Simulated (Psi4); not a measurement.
# CH3Cl (chloromethane) at CCSD/def2-TZVPP

What is the vertical ionisation energy of CH3Cl (chloromethane) at CCSD/def2-TZVPP? 

The results are computed with Psi4 1.11.

**Measured values to compare with.**

NIST CCCBDB quotes, for the gas: vertical ionisation energy 11.29 eV.

How close the calculation comes is told below.

### Step 1. Starting point

CH3Cl has 5 atoms, charge 0, and is taken as a singlet. As SMILES, `CCl`. The shape is that of a PBE0-D4/def2-TZVP optimisation.

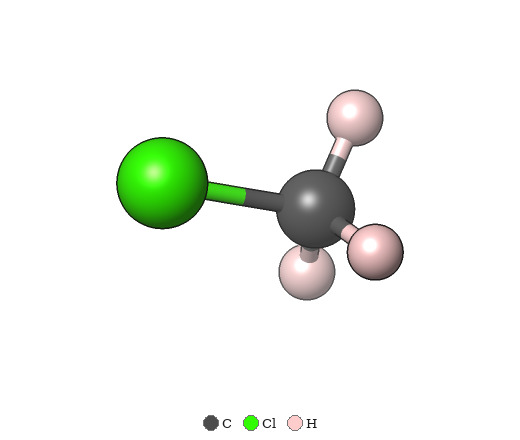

The structure, seen from a chosen angle (carbon dark grey, chlorine green, hydrogen pink).

### Step 2. The energy at CCSD/def2-TZVPP

File ch3cl.in:

```
memory 1600 MB

molecule molecule1 {
  0 1
  C
  Cl 1 1.77297
  H 1 1.087452 2 108.65498
  H 1 1.087548 3 110.28018 2 118.98597
  H 1 1.087527 3 110.28189 4 122.03188
  symmetry c1
  no_reorient
  no_com
}

set {
  basis def2-TZVPP
  reference rhf
  puream true
  e_convergence 1e-09
  d_convergence 1e-08
  scf_type pk
  num_frozen_docc 6
}

e, wfn = energy('ccsd', return_wfn=True)
```

Launch:

```sh
$ psi4 -n 1 ch3cl.in ch3cl.out
```

ch3cl.out:

```text
[...]
  Running in c1 symmetry.
[...]
  Nuclear repulsion =   51.538279347123733
[...]
  Multiplicity = 1
[...]
  Nalpha       = 13
  Nbeta        = 13
[...]
    Number of basis functions: 115
[...]
   @RHF iter   1:  -499.10820649735876   -3.76446e-01   2.11213e-03 DIIS/ADIIS
[...]
   @RHF iter  10:  -499.14095339597867   -2.56932e-11   5.07684e-09 DIIS
[...]
    Orbital Energies [Eh]
    ---------------------
    Doubly Occupied:
       1A   -104.820430     2A    -11.287984     3A    -10.548538
       4A     -8.015535     5A     -8.013969     6A     -8.013969
       7A     -1.128638     8A     -0.912579     9A     -0.616726
      10A     -0.616694    11A     -0.546993    12A     -0.433951
      13A     -0.433945
[...]
  @RHF Final Energy:  -499.14095339597867
   => Energetics <=
    Nuclear Repulsion Energy =             51.5382793471237335
    One-Electron Energy =                -790.5785611963824522
    Two-Electron Energy =                 239.8993284532800203
    Total Energy =                       -499.1409533959786700
[...]
 Multipole Moments:
 ------------------------------------------------------------------------------------
     Multipole            Electronic (a.u.)      Nuclear  (a.u.)        Total (a.u.)
 ------------------------------------------------------------------------------------
 L = 1.  Multiply by 2.5417464519 to convert [e a0] to [Debye]
 Dipole X            :          0.0000004            0.0000053            0.0000057
 Dipole Y            :          0.0002016           -0.0002127           -0.0000110
 Dipole Z            :          4.0946046           -4.9138213           -0.8192168
 Magnitude           :                                                    0.8192168
[...]
      * MP2 total energy                      = -499.514014640180108
[...]
      * CCSD total energy                     = -499.545153961466440
[...]
```

Wall time 42 s (1 thread of Intel Xeon Platinum 8259CL at 2.50GHz (Skylake/Cascade Lake), shared host); peak memory 1.4 GiB.

### Step 3. The doublet cation

File ch3cl.py:

```python
import psi4

psi4.set_memory(1600000000)
psi4.set_num_threads(1)
psi4.set_output_file('psi4.out', False)

mol = psi4.geometry("""
1 2
C
Cl 1 1.77297
H 1 1.087452 2 108.65498
H 1 1.087548 3 110.28018 2 118.98597
H 1 1.087527 3 110.28189 4 122.03188
symmetry c1
no_reorient
no_com
""")

options = {'basis': 'def2-TZVPP', 'reference': 'uhf', 'puream': True, 'e_convergence': 1e-09, 'd_convergence': 1e-08, 'scf_type': 'pk', 'num_frozen_docc': 6, 'maxiter': 100}
psi4.set_options(options)

E, wfn = psi4.energy("ccsd", return_wfn=True)
print(f'total energy {E:.8f} hartree = {E * 27.211386:.5f} eV')
```

Launch:

```sh
$ python ch3cl.py
```

psi4.out:

```text
[...]
  Running in c1 symmetry.
[...]
  Nuclear repulsion =   51.538279347123733
[...]
  Multiplicity = 2
[...]
  Nalpha       = 13
  Nbeta        = 12
[...]
    Number of basis functions: 115
[...]
   @UHF iter   1:  -498.69078131572678    4.09791e-02   2.52594e-03 ADIIS/DIIS
[...]
   @UHF iter  14:  -498.76398324550087   -1.45519e-11   8.17053e-09 DIIS
[...]
   @S^2 Observed:                7.624110183E-01
[...]
    Orbital Energies [Eh]
    ---------------------
    Alpha Occupied:
       1A   -105.234604     2A    -11.548127     3A    -10.956875
       4A     -8.442710     5A     -8.419051     6A     -8.417412
       7A     -1.510029     8A     -1.202550     9A     -0.935914
      10A     -0.892897    11A     -0.871733    12A     -0.813354
      13A     -0.769247
    Alpha Virtual:
      14A     -0.091654    15A     -0.040365    16A      0.011193
      17A      0.015943    18A      0.064752    19A      0.097178
      20A      0.105257    21A      0.165628    22A      0.204260
      23A      0.231623    24A      0.243981    25A      0.260398
[...]
  @UHF Final Energy:  -498.76398324550087
   => Energetics <=
    Nuclear Repulsion Energy =             51.5382793471237335
    One-Electron Energy =                -781.7312323149910753
    Two-Electron Energy =                 231.4289697223664461
    Total Energy =                       -498.7639832455008673
  UHF NO Occupations:
  HONO-2 :   11  A 1.9994423
  HONO-1 :   12  A 1.9951926
[...]
 Multipole Moments:
 ------------------------------------------------------------------------------------
     Multipole            Electronic (a.u.)      Nuclear  (a.u.)        Total (a.u.)
 ------------------------------------------------------------------------------------
 L = 1.  Multiply by 2.5417464519 to convert [e a0] to [Debye]
 Dipole X            :          0.0016183            0.0000053            0.0016235
 Dipole Y            :         -0.0206457           -0.0002127           -0.0208584
 Dipole Z            :          4.2112870           -4.9138213           -0.7025343
 Magnitude           :                                                    0.7028457
[...]
      * MP2 total energy                      = -499.094305239980770
[...]
      * CCSD total energy                     = -499.132499935631756
```

Standard output:

```text
total energy -499.13249994 hartree = -13582.08712 eV
```

It took 2.5 min on 1 thread of Intel Xeon Platinum 8259CL at 2.50GHz (Skylake/Cascade Lake), shared host; peak memory 1.4 GiB.

### Step 4. Results

Level: CCSD/def2-TZVPP, 6 core orbitals frozen.

| quantity | value |
| --- | --- |
| singlet CH3Cl: total energy | -499.54515 Eh |
| singlet CH3Cl: HOMO energy (Hartree–Fock orbitals) | -11.81 eV |
| singlet CH3Cl: LUMO energy (Hartree–Fock orbitals) | 3.89 eV |
| singlet CH3Cl: HOMO–LUMO gap (Hartree–Fock orbitals) | 15.70 eV |
| singlet CH3Cl: correlation energy (6 core orbitals frozen) | -404.2 mEh |
| singlet CH3Cl: T1 diagnostic | 0.008 |
| doublet cation: total energy | -499.13250 Eh |
| doublet cation: HOMO energy (Hartree–Fock orbitals) (highest over α and β) | -20.47 eV |
| doublet cation: LUMO energy (Hartree–Fock orbitals) (lowest over α and β) | -8.80 eV |
| doublet cation: correlation energy (6 core orbitals frozen) | -368.5 mEh |
| doublet cation: ⟨S²⟩ of the reference determinant | 0.762 |
| doublet cation: T1 diagnostic | 0.029 |
| vertical ionisation energy (to the doublet cation) | 11.229 eV |

In words: The vertical ionisation energy comes to 11.23 eV (259 kcal/mol). The measured vertical value is 11.29 eV (NIST CCCBDB): this level is 0.06 eV (0.5 %) too low.
